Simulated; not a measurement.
Run report: MgO, single-point calculation

The run: single-point calculation of MgO (interface cell, 24 atoms in the cell). Method and program: DFT, PBE, plane waves, PAW, no spin polarisation.

The structure derives from an entry of the Crystallography Open Database.

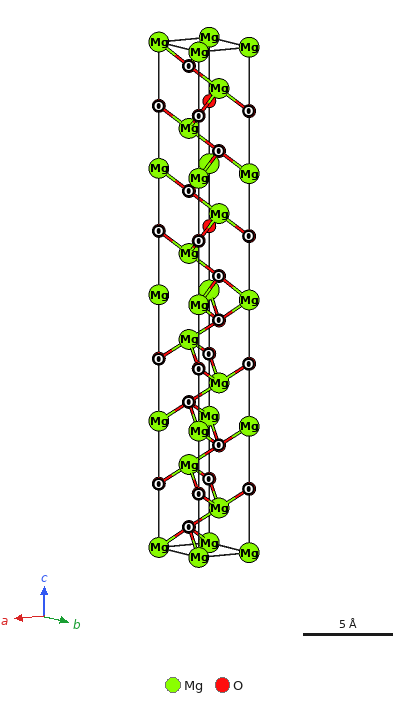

Figure 1. The structure (ball-and-stick view of the cell of the calculation, seen at an oblique angle).

**Input**
```yaml
crystal:
  lattice:
    - [3.0078233087, 0.0, 0.0]
    - [-1.5039116544, 2.6048513955, 0.0]
    - [0.0, 0.0, 29.7792288489]
  atoms:
    - { symbol: Mg, position: [0.0, 0.0, 0.0] }
    - { symbol: O, position: [0.0, 0.0, 0.1262990407] }
    - { symbol: Mg, position: [0.3333333333, 0.6666666667, 0.0850648246] }
    - { symbol: O, position: [0.6666666667, 0.3333333333, 0.043959979] }
    - { symbol: Mg, position: [0.6666666667, 0.3333333333, 0.167528874] }
    - { symbol: O, position: [0.3333333333, 0.6666666667, 0.2087649436] }
    - { symbol: Mg, position: [1.0, 0.0, 0.25] }
    - { symbol: O, position: [1.0, 0.0, 0.3737009593] }
    - { symbol: Mg, position: [0.3333333333, 0.6666666667, 0.332471126] }
    - { symbol: O, position: [0.6666666667, 0.3333333333, 0.2912350564] }
    - { symbol: Mg, position: [0.6666666667, 0.3333333333, 0.4149351754] }
    - { symbol: O, position: [0.3333333333, 0.6666666667, 0.456040021] }
    - { symbol: O, position: [0.0, 0.0, 0.8737009593] }
    - { symbol: Mg, position: [0.3333333333, 0.6666666667, 0.9149351754] }
    - { symbol: O, position: [0.6666666667, 0.3333333333, 0.956040021] }
    - { symbol: Mg, position: [0.6666666667, 0.3333333333, 0.832471126] }
    - { symbol: O, position: [0.3333333333, 0.6666666667, 0.7912350564] }
    - { symbol: Mg, position: [1.0, 0.0, 0.75] }
    - { symbol: O, position: [1.0, 0.0, 0.6262990407] }
    - { symbol: Mg, position: [0.3333333333, 0.6666666667, 0.667528874] }
    - { symbol: O, position: [0.6666666667, 0.3333333333, 0.7087649436] }
    - { symbol: Mg, position: [0.6666666667, 0.3333333333, 0.5850648246] }
    - { symbol: O, position: [0.3333333333, 0.6666666667, 0.543959979] }
    - { symbol: Mg, position: [1.0, 0.0, 0.5] }
basis:
  ecutwfc: 420
kpoints:
  mp_grid: { grid: [12, 12, 1], shift: [0.5, 0.5, 0.0] }
hamiltonian:
  xc: pbe
scf:
  occupations: { method: gaussian, width: 0.05 }
  eigensolver: { kind: davidson }
  initial_density: { chi_scale: 0.1 }
output:
  forces: true
  eigenvalues: true
  stress: true
```

Run on 2 threads of Arm Neoverse V2, 24 GiB of memory available, shared host.

Launched with:
```bash
dft run input.yaml --threads 2 --pin off --max-ram 5120MiB --backend cpu --events-out ev --progress --plain --runs-dir out
```

**Log**
```
Warning: crystal.symmetry: narrowed to the stabiliser of the k-point mesh — unitary ops 24 → 8; excluded 16 operations that carry a point of the 12×12×1 mesh (shift [0.5, 0.5, 0]) off the mesh (the run samples exactly the mesh kpoints.mp_grid names, as under crystal.symmetry.detect: false, and its converged state has the mesh's symmetry, not the crystal's; ε∞, the Born charges and the force constants of a linear response (`dielectric:` by the response, `phonons.method: dfpt`) are averaged over those of the crystal's operations that the state keeps within a tolerance, where `mesh_tensors`, `unaveraged_element` or `gamma_mean_max_change_ev_ang2` stands beside them; a row that `dielectric.field_direction` solves alone is averaged likewise, with nothing beside; a Γ-centred mesh of equal divisions is mapped onto itself by every operation and keeps the whole group, as does a half-shifted one under kpoints.further_shifts: images)
Engine: dft, aarch64-unknown-linux-gnu
Pseudopotentials: kind: paw
Pseudopotential: Mg, paw, valence charge 10, recommended cutoff 420 eV (normal), Mg.paw
Pseudopotential: O, paw, valence charge 6, recommended cutoff 420 eV (normal), O.paw
Functional definition: PBE
  parameter kappa = 0.804
  parameter beta = 0.06672455060314922
  exchange = pbe_x(kappa = kappa, mu = beta*pi^2/3)
  correlation = pbe_c(beta = beta)
Crystal: 24 atoms, lattice volume = 233.318 Å³
Basis set: ecut = 420 eV, 4407 PW (Γ), exchange–correlation on 48×48×400 points (8 copies of the dense FFT grid, shifted against one another)
Bands: 120, of which v1, the nominal top of the filled ones, is band 96 counted from 1 (95 counted from 0)
Symmetry: 8 space group operations
k-points: 42 of 144
Non-local potential: Mg, projectors of the file, l = 0: 3, l = 1: 2, l = 2: 1
Non-local potential: O, projectors of the file, l = 0: 2, l = 1: 2, l = 2: 1
PAW form: soft (Blöchl's): semilocal exchange-correlation on the pseudo side does not see the compensation charge
PAW one-centre angular grid: Mg, 110 points (default); XC on 64 Gauss nodes
PAW one-centre angular grid: O, 110 points (default); XC on 64 Gauss nodes
Initial density: superposition of atomic densities (chi_scale 0.1, normalization cell, long waves kept (reshape's long-wave potential 0.07 eV rms))
Initial wavefunctions: pseudopotential atomic-orbital guess
Functional: x = pbe(κ = 0.804, μ = 0.2195149727645171), c = pbe(β = 0.06672455060314922)
SCF iter   1: F=—  HF=-29928.889707 eV  |F-HF|=—  |Δ(HF+E_count)|=         —  Δρ=7.13e-2  dr2=6.32e0  ethr=1.00e-1  ⟨swp⟩=7.2  Hψ=15231  notcnv=0
preconditioner: auto → Resta (q_TF=auto, 2.641 Å⁻¹)  ε∞=3.4  [insulator: Δε(μ)=3.875 eV  Ē_g=15.268 eV  σ=0.050 eV  W_gap=1.00  n_scr=90 (ndim 8)  ℏωp=23.8 eV  f_vac=0.000  D(μ)=0.00/eV (n_scr^D=0)  ε∞_Penn≈3.4]
SCF iter   2: F=—  HF=-29928.394125 eV  |F-HF|=—  |Δ(HF+E_count)|=   4.96e-1  Δρ=3.61e-2  dr2=1.94e0  ethr=3.29e-3  ⟨swp⟩=4.1  Hψ=12110  notcnv=0  defer=8
iter 3 solved again at ethr=6.09e-5 eV; its pass at ethr=1.01e-3 eV (dr2=1.17e-1 eV) is discarded
SCF iter   3: F=—  HF=-29928.672342 eV  |F-HF|=—  |Δ(HF+E_count)|=   2.78e-1  Δρ=7.32e-3  dr2=1.16e-1  ethr=6.09e-5  ⟨swp⟩=5.1  Hψ=21706  notcnv=0  defer=36
SCF iter   4: F=—  HF=-29928.706568 eV  |F-HF|=—  |Δ(HF+E_count)|=   3.42e-2  Δρ=1.59e-3  dr2=3.24e-3  ethr=6.05e-5  ⟨swp⟩=5.5  Hψ=11746  notcnv=0  defer=6
automatic band count: iteration 4 solves 107 bands in place of 120: the levels show a gap, and the empty bands left out lie too high to hold charge; the band table lists the bands solved (type scf.n_extra_bands for more)
SCF iter   5: F=—  HF=-29928.708659 eV  |F-HF|=—  |Δ(HF+E_count)|=   2.09e-3  Δρ=3.60e-4  dr2=4.05e-4  ethr=1.69e-6  ⟨swp⟩=3.9  Hψ=9924  notcnv=0  defer=5
SCF iter   6: F=—  HF=-29928.708801 eV  |F-HF|=—  |Δ(HF+E_count)|=   1.43e-4  Δρ=6.79e-5  dr2=2.02e-5  ethr=2.11e-7  ⟨swp⟩=4.1  Hψ=11344  notcnv=0  defer=14
SCF iter   7: F=—  HF=-29928.708751 eV  |F-HF|=—  |Δ(HF+E_count)|=   5.02e-5  Δρ=2.26e-5  dr2=2.27e-6  ethr=1.05e-8  ⟨swp⟩=4.0  Hψ=10394  notcnv=0  defer=7
SCF iter   8: F=—  HF=-29928.708751 eV  |F-HF|=—  |Δ(HF+E_count)|=   2.79e-7  Δρ=1.07e-5  dr2=2.57e-7  ethr=1.18e-9  ⟨swp⟩=3.3  Hψ=11718  notcnv=0  defer=1
SCF iter   9: F=-29928.708751 eV  HF=-29928.708751 eV  |F-HF|=1.10e-8  |Δ(HF+E_count)|=   6.38e-8  Δρ=3.33e-6  dr2=2.57e-8  ethr=1.34e-10  ⟨swp⟩=3.1  Hψ=10628  notcnv=0  defer=1
SCF 1 converged in 9 iterations: F = -29928.708751 eV  dr2 = 2.57e-8
  Residual-converged pass: ⟨swp⟩=3.0  Hψ=10683  notcnv=0  max |occ|·‖R‖ = 5.8e-6 eV (tolerance 6.7e-6 eV)  dr2=2.52e-8  dr2_onsite=2.85e-9  max |Δocc| = 0.0e0
  greatest PAW one-centre occupation: 1.000 electrons in one spin orbital (limit 2), on the Mg atom at site 19 (counted from 0), in its partial waves of l = 0
SCF converged after 9 iterations
Free energy (F): -29928.708751 eV
Harris-Foulkes:  -29928.708751 eV  (|F-HF|=1.10e-8)
Internal energy: -29928.708751 eV  (E = F + TS)
E sigma→0 (E₀):  -29928.708751 eV
Fermi energy:    9.802968 eV
--- Per-component energies (eV) ---
  E_band       = -3605.512936
  E_kinetic    = 3057.735929
  E_local      = -19579.689427  (includes V_loc(G=0)·N_el)
  E_nonlocal   = 1713.091263
  E_hartree    = 6785.784528
  E_xc         = -1259.420164
  E_vxc        = -1613.639957  (∫ρ·V_xc dr)
  E_paw        = -5401.948937  (= ΣΔE_a)
  E_vpaw       = -754.604427  (= ΣTr[D̂ρ^β])
  E_aug_tail   = 0.029586  (compensation charges beyond the density's cutoff)
  E_ewald      = -15244.291528
  E_smearing   = -0.000000  (= −TS)
  E_closure    = -0.000000  (closes the sum)
  Σ components = -29928.708751   (vs F -29928.708751, Δ=0.00e0)
--- Forces (eV/Å), atoms counted from 1 ---
  atom   1  Mg     0.00000138    -0.00000080     0.00000000
  atom   2  O      0.00000073    -0.00000042    -0.00012319
  atom   3  Mg     0.00000044    -0.00000026     0.00038839
  atom   4  O      0.00000024    -0.00000014    -0.00013908
  atom   5  Mg    -0.00000004     0.00000002    -0.00028045
  atom   6  O     -0.00000002     0.00000001     0.00002003
  atom   7  Mg     0.00000000    -0.00000000     0.00000000
  atom   8  O     -0.00000073     0.00000042     0.00012319
  atom   9  Mg     0.00000004    -0.00000002     0.00028045
  atom  10  O      0.00000002    -0.00000001    -0.00002003
  atom  11  Mg    -0.00000044     0.00000026    -0.00038839
  atom  12  O     -0.00000024     0.00000014     0.00013908
  atom  13  O      0.00000073    -0.00000042     0.00012319
  atom  14  Mg     0.00000044    -0.00000026    -0.00038839
  atom  15  O      0.00000024    -0.00000014     0.00013908
  atom  16  Mg    -0.00000004     0.00000002     0.00028045
  atom  17  O     -0.00000002     0.00000001    -0.00002003
  atom  18  Mg     0.00000000     0.00000000     0.00000000
  atom  19  O     -0.00000073     0.00000042    -0.00012319
  atom  20  Mg     0.00000004    -0.00000002    -0.00028045
  atom  21  O      0.00000002    -0.00000001     0.00002003
  atom  22  Mg    -0.00000044     0.00000026     0.00038839
  atom  23  O     -0.00000024     0.00000014    -0.00013908
  atom  24  Mg    -0.00000138     0.00000080    -0.00000000
  max |Σ_I F_I| component: 4.88e-18 eV/Å
--- Stress (GPa, compression-positive) ---
       -0.991148       0.000010      -0.000000
        0.000010      -0.991137      -0.000000
       -0.000000      -0.000000       0.002175
  P = ⅓ Tr σ = -0.6600 GPa (-6.600 kbar)
--- Band table (eV; the first three rows and the last of 42) ---
  k-point 0: bands = ["-65.3387", "-65.3387", "-64.6866", "-64.6866", "-64.6866", "-64.6866", "-64.6723", "-64.6723", "-64.6695", "-64.6695", "-64.6672", "-64.6672", "-32.0887", "-32.0887", "-32.0866", "-32.0866", "-32.0715", "-32.0715", "-31.4727", "-31.4724", "-31.4653", "-31.4647", "-31.4473", "-31.4469", "-31.4257", "-31.4254", "-31.4217", "-31.4217", "-31.4205", "-31.4205", "-31.4195", "-31.4195", "-31.4195", "-31.4194", "-31.4074", "-31.4074", "-31.4070", "-31.4070", "-31.4055", "-31.4055", "-31.4031", "-31.4031", "-31.4030", "-31.4030", "-31.4014", "-31.4014", "-31.3998", "-31.3998", "-9.3456", "-9.2873", "-9.2618", "-9.0803", "-9.0711", "-8.7925", "-8.7843", "-8.4895", "-8.4657", "-8.2471", "-8.2145", "-8.1354", "3.2243", "3.3842", "3.5561", "4.0625", "4.2117", "5.0125", "5.1575", "6.0718", "6.2098", "6.8449", "6.9364", "6.9598", "6.9676", "7.0105", "7.0640", "7.0979", "7.1105", "7.1449", "7.1491", "7.1731", "7.1824", "7.2610", "7.2663", "7.3456", "7.3660", "7.4121", "7.4399", "7.4523", "7.5122", "7.5357", "7.5414", "7.5964", "7.6423", "7.6437", "7.6776", "7.7531", "12.0518", "12.2107", "12.8982", "13.3305", "13.7661", "14.3453", "14.6898", "15.1723", "15.3936", "15.6044", "15.7735"]
  k-point 1: bands = ["-65.3379", "-65.3379", "-64.6858", "-64.6858", "-64.6858", "-64.6858", "-64.6714", "-64.6714", "-64.6688", "-64.6688", "-64.6666", "-64.6666", "-32.0969", "-32.0969", "-32.0886", "-32.0886", "-32.0699", "-32.0699", "-31.4687", "-31.4685", "-31.4628", "-31.4624", "-31.4471", "-31.4467", "-31.4329", "-31.4327", "-31.4304", "-31.4304", "-31.4242", "-31.4242", "-31.4218", "-31.4218", "-31.4217", "-31.4217", "-31.4149", "-31.4148", "-31.4132", "-31.4131", "-31.4095", "-31.4095", "-31.4077", "-31.4077", "-31.4047", "-31.4047", "-31.4040", "-31.4040", "-31.4012", "-31.4012", "-9.1957", "-9.1452", "-9.1118", "-8.9507", "-8.9342", "-8.6762", "-8.6759", "-8.3970", "-8.3828", "-8.1763", "-8.1533", "-8.0784", "3.4470", "3.5717", "3.7564", "4.1548", "4.3179", "4.9196", "5.0940", "5.6647", "5.8674", "6.1327", "6.3674", "6.3783", "6.4448", "6.4467", "6.6129", "6.6336", "6.7515", "6.7849", "6.9284", "6.9455", "6.9772", "7.0000", "7.0731", "7.1098", "7.1301", "7.1963", "7.2523", "7.2685", "7.3986", "7.4040", "7.4348", "7.5114", "7.5290", "7.5528", "7.5788", "7.6995", "12.8302", "12.9098", "13.6377", "13.9274", "14.3933", "14.8628", "15.2803", "15.7465", "16.0253", "16.2784", "16.4520"]
  k-point 2: bands = ["-65.3368", "-65.3368", "-64.6846", "-64.6846", "-64.6846", "-64.6846", "-64.6699", "-64.6699", "-64.6676", "-64.6676", "-64.6658", "-64.6658", "-32.1094", "-32.1094", "-32.0917", "-32.0917", "-32.0674", "-32.0674", "-31.4629", "-31.4628", "-31.4597", "-31.4595", "-31.4494", "-31.4492", "-31.4454", "-31.4451", "-31.4423", "-31.4422", "-31.4334", "-31.4334", "-31.4264", "-31.4264", "-31.4251", "-31.4251", "-31.4242", "-31.4242", "-31.4213", "-31.4213", "-31.4148", "-31.4148", "-31.4120", "-31.4120", "-31.4077", "-31.4077", "-31.4057", "-31.4057", "-31.4033", "-31.4033", "-8.9543", "-8.9175", "-8.8688", "-8.7432", "-8.7140", "-8.5061", "-8.4910", "-8.2559", "-8.2533", "-8.0685", "-8.0628", "-7.9940", "3.8046", "3.8616", "4.0635", "4.2385", "4.4064", "4.6146", "4.8242", "4.9540", "5.2353", "5.2495", "5.5402", "5.5580", "5.7356", "5.7386", "5.9446", "6.0520", "6.1964", "6.4839", "6.6226", "6.7653", "6.7902", "6.8177", "6.9120", "6.9250", "6.9440", "7.0642", "7.0785", "7.0921", "7.2126", "7.2238", "7.3061", "7.3478", "7.3770", "7.3950", "7.5065", "7.5976", "13.6768", "13.7026", "14.5597", "14.6894", "15.1916", "15.4469", "16.0148", "16.3447", "16.8043", "17.0810", "17.2943"]
  k-point 41: bands = ["-65.3342", "-65.3342", "-64.6818", "-64.6818", "-64.6818", "-64.6818", "-64.6662", "-64.6662", "-64.6651", "-64.6651", "-64.6643", "-64.6643", "-32.1382", "-32.1382", "-32.0981", "-32.0981", "-32.0618", "-32.0618", "-31.4783", "-31.4782", "-31.4771", "-31.4770", "-31.4673", "-31.4673", "-31.4619", "-31.4618", "-31.4609", "-31.4609", "-31.4408", "-31.4407", "-31.4390", "-31.4390", "-31.4324", "-31.4324", "-31.4323", "-31.4322", "-31.4265", "-31.4265", "-31.4208", "-31.4208", "-31.4203", "-31.4203", "-31.4136", "-31.4136", "-31.4105", "-31.4104", "-31.4082", "-31.4082", "-8.3175", "-8.3171", "-8.1589", "-8.1479", "-8.1052", "-8.0775", "-8.0301", "-7.9983", "-7.9542", "-7.9368", "-7.8529", "-7.8501", "3.2629", "3.3408", "3.4099", "3.5998", "3.7144", "3.7694", "3.9182", "3.9432", "3.9896", "4.0436", "4.2664", "4.3602", "5.1594", "5.2867", "5.8284", "5.9249", "6.2809", "6.2855", "6.3229", "6.3583", "6.4313", "6.4675", "6.4774", "6.5858", "6.5876", "6.6986", "6.7409", "6.7562", "6.8823", "6.9056", "6.9329", "7.0358", "7.0679", "7.1030", "7.2608", "7.3476", "14.2359", "14.2567", "15.7617", "15.8503", "16.5037", "16.5335", "16.8979", "17.0966", "17.1206", "17.1612", "17.2113"]
```

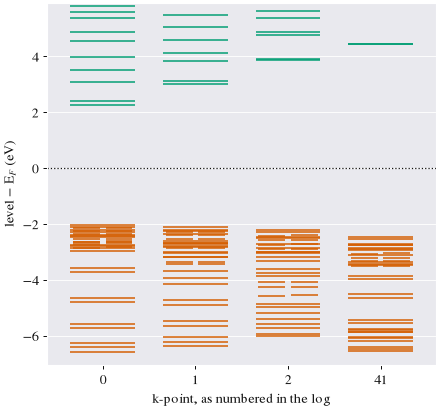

Figure 2. Kohn–Sham levels near the Fermi level (dotted) at the few k-points that the log prints; levels within 0.02 eV of each other stand side by side. Among these points the highest filled and lowest empty levels are 4.30 eV apart; the gap on the full mesh, 4.09 eV, has an edge at a point that isn't printed.

**Summary**

| quantity | value |
| --- | --- |
| outcome | converged |
| electrons treated | 192 |
| free energy | −29928.7088 eV |
| Fermi energy | 9.803 eV |
| gap on the k-point mesh | 4.09 eV |
| largest force (length of the vector) | under 0.001 eV/Å |
| wall time | 61 s (CPU time 2 min) |
| peak memory | 1 GiB |

**Notes**

Settings chosen away from the usual ones: scf.eigensolver.kind set to davidson; kpoints.mp_grid.shift set to [0.5, 0.5, 0.0]; scf.initial_density.chi_scale set to 0.1. Warnings of the run: the k-point mesh lowers the symmetry that the run can use.
